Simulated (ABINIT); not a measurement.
# A GW chain in ABINIT: TlBr (Pm-3m)

Wanted: ground state, empty states, screening and self-energy for TlBr (Pm-3m).

Program: ABINIT 10.8.3. Level of theory: PBE and many-body steps on it, plane waves. Results are calculated unless marked as measured.

### Step 1. The starting structure

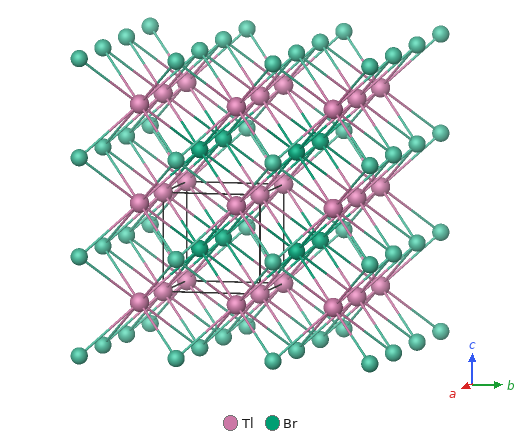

The starting structure, seen slightly off an axis (thallium pink, bromine teal). 2×2×2 cells are drawn. Some periodic images of atoms are drawn too.

As a file:

```cif
data_structure
_symmetry_space_group_name_H-M 'Pm-3m'
_symmetry_Int_Tables_number 221
_cell_length_a 3.9800
_cell_length_b 3.9800
_cell_length_c 3.9800
_cell_angle_alpha 90.000
_cell_angle_beta 90.000
_cell_angle_gamma 90.000
_cell_volume 63.04
loop_
_atom_site_label
_atom_site_type_symbol
_atom_site_symmetry_multiplicity
_atom_site_Wyckoff_symbol
_atom_site_fract_x
_atom_site_fract_y
_atom_site_fract_z
_atom_site_occupancy
Tl1 Tl 1 a 0.00000 0.00000 0.00000 1
Br1 Br 1 b 0.50000 0.50000 0.50000 1
```

The cell and positions come from the Crystallography Open Database and are kept as given unless a step says otherwise.

### Step 2. Ground state

This step: ABINIT 10.8.3; DFT, PBE with spin-orbit coupling, plane waves, norm-conserving pseudopotentials.

The ground-state density comes first.

The input, run.abi:

```
acell 3*1.0 Angstrom
rprim 
  3.980000000000 0.000000000000 0.000000000000
  0.000000000000 3.980000000000 0.000000000000
  0.000000000000 0.000000000000 3.980000000000
ntypat 2
znucl 81 35
natom 2
typat 1 2
xred 
  0.000000000000 0.000000000000 0.000000000000
  0.500000000000 0.500000000000 0.500000000000
pp_dirpath "pseudos"
pseudos "Tl.upf, Br.upf"
ecut 34
nspinor 2
ngkpt 4 4 4
nshiftk 1
shiftk 0 0 0
kptopt 1
chksymbreak 0
nband 48
occopt 1
tolvrs 1e-10
nstep 60
prtwf 0
optforces 0
optstress 0
indata_prefix "in"
outdata_prefix "out"
tmpdata_prefix "tmp"
```

Launch:

```bash
> OMP_NUM_THREADS=1 mpirun -n 8 abinit run.abi > log
```

Numbers of over 12 decimals in the logs are rounded to 6 here.

Log:

```text
.Version 10.8.3 of ABINIT. v10.8.2 released Aug 2026.

 Symmetries : space group Pm -3 m (#221); Bravais cP (primitive cubic)
================================================================================
 Values of the parameters that define the memory need of the present run
     intxc =       0    ionmov =       0      iscf =       7    lmnmax =      18
     lnmax =      18     mgfft =      40  mpssoang =       5    mqgrid =    3001
     natom =       2  nloc_mem =       1    nspden =       1   nspinor =       2
    nsppol =       1      nsym =      48    n1xccc =    2501    ntypat =       2
    occopt =       1   xclevel =       2
-    mband =          48        mffmem =           1         mkmem =           2
       mpw =        4068          nfft =       64000          nkpt =          10
================================================================================
  Rough estimation (10% accuracy) of disk space for files :
================================================================================

--------------------------------------------------------------------------------
------------- Echo of variables that govern the present computation ------------
--------------------------------------------------------------------------------
 -outvars: echo values of preprocessed input variables --------
            acell      1.8897261259E+00  1.8897261259E+00  1.8897261259E+00 Bohr

      chksymbreak           0
             ecut      3.40000000E+01 Hartree
-          fftalg         312

              ixc     -101130
              kpt      0.00000000E+00  0.00000000E+00  0.00000000E+00
                       2.50000000E-01  0.00000000E+00  0.00000000E+00
                       5.00000000E-01  0.00000000E+00  0.00000000E+00
                       2.50000000E-01  2.50000000E-01  0.00000000E+00
                       5.00000000E-01  2.50000000E-01  0.00000000E+00
                       5.00000000E-01  5.00000000E-01  0.00000000E+00
                       2.50000000E-01  2.50000000E-01  2.50000000E-01
                       5.00000000E-01  2.50000000E-01  2.50000000E-01
                       5.00000000E-01  5.00000000E-01  2.50000000E-01
                       5.00000000E-01  5.00000000E-01  5.00000000E-01
         kptrlatt        4    0    0      0    4    0      0    0    4
          kptrlen      3.00844399E+01
P           mkmem           2
            natom           2
            nband          48
            ngfft          40      40      40
             nkpt          10
          nspinor           2
            nstep          60
             nsym          48
           ntypat           2
              occ      1.000000  1.000000  1.000000  1.000000  1.000000  1.000000
                       1.000000  1.000000  1.000000  1.000000  1.000000  1.000000
                       1.000000  1.000000  1.000000  1.000000  1.000000  1.000000
                       1.000000  1.000000  1.000000  1.000000  1.000000  1.000000
                       1.000000  1.000000  1.000000  1.000000  1.000000  1.000000
                       1.000000  1.000000  1.000000  1.000000  1.000000  1.000000
                       1.000000  1.000000  0.000000  0.000000  0.000000  0.000000
                       0.000000  0.000000  0.000000  0.000000  0.000000  0.000000
        optforces           0
        optstress           0
            prtwf           0
            rprim      3.9800000000E+00  0.0000000000E+00  0.0000000000E+00
                       0.0000000000E+00  3.9800000000E+00  0.0000000000E+00
[...]
spgroup         221

           tolvrs      1.00000000E-10

             xred      0.0000000000E+00  0.0000000000E+00  0.0000000000E+00
[...]
znucl       81.00000   35.00000

================================================================================

 chkinp: Checking input parameters for consistency.

================================================================================
== DATASET  1 ==================================================================
-   mpi_nproc: 8, omp_nthreads: 1 (-1 if OMP is not activated)
-    --> not optimal distribution: autoparal keyword recommended in input file <--

--- !DatasetInfo
iteration_state: {dtset: 1, }
dimensions: {natom: 2, nkpt: 10, mband: 48, nsppol: 1, nspinor: 2, nspden: 1, mpw: 4068, }
cutoff_energies: {ecut:  34.0, pawecutdg:  -1.0, }
electrons: {nelect:   3.80000000E+01, charge:   0.00000000E+00, occopt:   1.00000000E+00, tsmear:   1.00000000E-02, }

 Real(R)+Recip(G) space primitive vectors, cartesian coordinates (Bohr,Bohr^-1):
 R(1)=  7.5211100  0.0000000  0.0000000  G(1)=  0.1329591  0.0000000  0.0000000
 R(2)=  0.0000000  7.5211100  0.0000000  G(2)=  0.0000000  0.1329591  0.0000000
 R(3)=  0.0000000  0.0000000  7.5211100  G(3)=  0.0000000  0.0000000  0.1329591
 Unit cell volume ucvol=  4.2544735E+02 bohr^3
 Angles (23,13,12)=  9.00000000E+01  9.00000000E+01  9.00000000E+01 degrees

 getcut: wavevector=  0.0000  0.0000  0.0000  ngfft=  40  40  40
         ecut(hartree)=     34.000   => boxcut(ratio)=   2.02616

--- Pseudopotential description ------------------------------------------------
- Tl Generated using ONCVPSP code by D. R. Hamann
- 81.00000  21.00000  180507                  znucl, zion, pspdat
12 -101130 2 -1 2130                          pspcod,pspxc,lmax,lloc,mmax
     nproj     2     4     4     0
     spin-orbit psp
        nprojso     4     4     0
  pspatm : epsatm=   25.89585144
         --- l  ekb(1:nproj) -->
[...]
1    7.636031    1.323770    0.007350    0.002786
             2    3.910244    0.556719    0.001370    0.000086
  spin-orbit 1    1.448340   -0.382073    0.091366   -0.016378
  spin-orbit 2    0.176669   -0.062355    0.016968   -0.000612
 pspatm: atomic psp has been read  and splines computed

- Br Generated using ONCVPSP code by D. R. Hamann
- 35.00000  17.00000  180506                  znucl, zion, pspdat
12 -101130 2 -1 1110                          pspcod,pspxc,lmax,lloc,mmax
     nproj     2     3     2     0
     spin-orbit psp
        nprojso     4     3     0
  pspatm : epsatm=   32.01374315
         --- l  ekb(1:nproj) -->
[...]
1    5.494348    0.996687    0.011796
             2   -9.088878   -4.053638
  spin-orbit 1    0.454428   -0.253788    0.061449   -0.000653
  spin-orbit 2    0.018228    0.011893   -0.000059
 pspatm: atomic psp has been read  and splines computed

   2.20056459E+03                                ecore*ucvol(ha*bohr**3)
--------------------------------------------------------------------------------

_setup2: Arith. and geom. avg. npw (full set) are    4030.359    4030.330

================================================================================

--- !BeginCycle
iteration_state: {dtset: 1, }
solver: {iscf: 7, nstep: 60, nline: 4, wfoptalg: 0, }
tolerances: {tolvrs: 1.00E-10, }

     iter   Etot(hartree)      deltaE(h)  residm     vres2
 ETOT  1  -327.04966240411    -3.270E+02 3.433E-01 9.802E+01
 ETOT  2  -327.29575842514    -2.461E-01 1.201E-02 8.237E+00
 ETOT  3  -327.29805267555    -2.294E-03 1.006E-03 1.844E-01
 ETOT  4  -327.29809627734    -4.360E-05 1.189E-03 7.185E-02
 ETOT  5  -327.29810565969    -9.382E-06 8.319E-04 1.867E-03
 ETOT  6  -327.29810640426    -7.446E-07 4.763E-04 5.766E-05
 ETOT  7  -327.29810641312    -8.854E-09 9.306E-04 4.982E-07
 ETOT  8  -327.29810641319    -7.259E-11 3.776E-04 1.151E-08
 ETOT  9  -327.29810641321    -1.705E-11 7.426E-04 5.511E-10
 ETOT 10  -327.29810641320     5.969E-12 3.116E-04 1.655E-11

 At SCF step   10       vres2   =  1.65E-11 < tolvrs=  1.00E-10 =>converged.

--- !ResultsGS
iteration_state: {dtset: 1, }
comment   : Summary of ground state results
lattice_vectors:
- [  7.5211100,   0.0000000,   0.0000000, ]
- [  0.0000000,   7.5211100,   0.0000000, ]
- [  0.0000000,   0.0000000,   7.5211100, ]
lattice_lengths: [   7.52111,    7.52111,    7.52111, ]
lattice_angles: [ 90.000,  90.000,  90.000, ] # degrees, (23, 13, 12)
lattice_volume:   4.2544735E+02
convergence: {deltae:  5.969E-12, res2:  1.655E-11, residm:  3.116E-04, diffor:  0.000E+00, }
etotal    :  -3.27298106E+02
entropy   :   0.00000000E+00
fermie    :   1.42286540E-01
cartesian_stress_tensor: null
pressure_GPa: null
xred      :
- [  0.0000E+00,   0.0000E+00,   0.0000E+00, Tl]
- [  5.0000E-01,   5.0000E-01,   5.0000E-01, Br]
cartesian_forces: null
force_length_stats: {min: null, max: null, mean: null, }

 Integrated electronic density in atomic spheres:
 ------------------------------------------------
 Atom  Sphere_radius  Integrated_density
    1        2.00000         17.32134534
    2        2.00000         14.18948829
================================================================================

 ----iterations are completed or convergence reached----

 Mean square residual over all n,k,spin=   17.226E-07; max=  31.164E-05
 reduced coordinates (array xred) for    2 atoms
       0.000000000000      0.000000000000      0.000000000000
       0.500000000000      0.500000000000      0.500000000000
 rms dE/dt=  0.0000E+00; max dE/dt=  0.0000E+00; dE/dt below (all hartree)
    1       0.000000000000      0.000000000000      0.000000000000
    2       0.000000000000      0.000000000000      0.000000000000

 cartesian coordinates (angstrom) at end:
    1      0.000000     0.000000     0.000000
    2      1.990000     1.990000     1.990000
 length scales=  1.889726125908  1.889726125908  1.889726125908 bohr
              =  1.000000000000  1.000000000000  1.000000000000 angstroms
 prteigrs : about to open file out_EIG
 Fermi (or HOMO) energy (hartree) =   0.14229   Average Vxc (hartree)=  -0.34840
 Eigenvalues (hartree) for nkpt=  10  k points:
 kpt#   1, nband= 48, wtk=  0.01563, kpt=  0.0000  0.0000  0.0000 (reduced coord)
  -4.45519   -4.45519   -2.99423   -2.99423   -2.25151   -2.25151   -2.25151   -2.25151
  -2.06867   -2.06867   -2.06867   -2.06867   -2.02881   -2.02881   -2.02881   -2.02881
  -2.02881   -2.02881   -0.36453   -0.36453   -0.27400   -0.27400   -0.27400   -0.27400
  -0.19503   -0.19503   -0.19503   -0.19503   -0.19066   -0.19066   -0.02908   -0.02908
   0.07843    0.07843    0.09885    0.09885    0.09885    0.09885    0.34922    0.34922
   0.39910    0.39910    0.39910    0.39910    0.42845    0.42845    0.42845    0.42845
 prteigrs : prtvol=0 or 1, do not print more k-points.

--- !EnergyTerms
iteration_state     : {dtset: 1, }
comment             : Components of total free energy in Hartree
kinetic             :  1.32560481669857E+02
hartree             :  9.20772307419191E+01
xc                  : -5.73158431363687E+01
Ewald energy        : -1.75759259554774E+02
psp_core            :  5.17235474085144E+00
local_psp           : -2.81724082184309E+02
non_local_psp       : -4.23089886903770E+01
total_energy        : -3.27298106413200E+02
total_energy_eV     : -8.90623519118778E+03
band_energy         : -4.68432866971599E+01

== END DATASET(S) ==============================================================
================================================================================

 -outvars: echo values of variables after computation  --------
           etotal     -3.2729810641E+02
            nband          48
             nkpt          10
          spgroup         221
 [... the other variables as echoed above ...]

 Calculation completed.
```

Elapsed: 67 s, on 8 MPI ranks of AMD EPYC 7R43, shared host; peak memory 0.7 GiB; 8.9 min of CPU time.

This step gave:

| Item | Value |
| --- | --- |
| total energy | -8906.2352 eV |
| gap | 1.240 eV |
| k of the valence top | 0.5, 0, 0 |
| k of the conduction bottom | 0.5, 0.5, 0.5 |
| least direct gap | 1.642 eV |

The gap is indirect, with the least direct gap 0.40 eV higher.

(Continued in part 2 of 3.)

[Paths, hosts, dates, memory and timing lines, banners, echoed tables and standing remarks are left out of the program output.]

[Logs are printed without paths, hosts, clocks, repeated set-up lines and the standing remarks that a program may print on its own settings, such as how far it seeks lower states.]

[Runs of the session that timed out or met a known fault of the program may be left out.]

[Hosts, paths, dates, database ids (printed as entryN), source tags and the programs' standing remarks are cut or masked in the printed files.]

[G0W0 gaps are taken among the corrected bands and points alone; a level outside them can change the order at an edge.]

[Where the unnamed code stands beside ABINIT at settings called matched, ABINIT's density can come from a denser mesh and the files from another edition; pairs whose starting gaps differed by over 0.03 eV were left out, so agreement reads better than it is.]
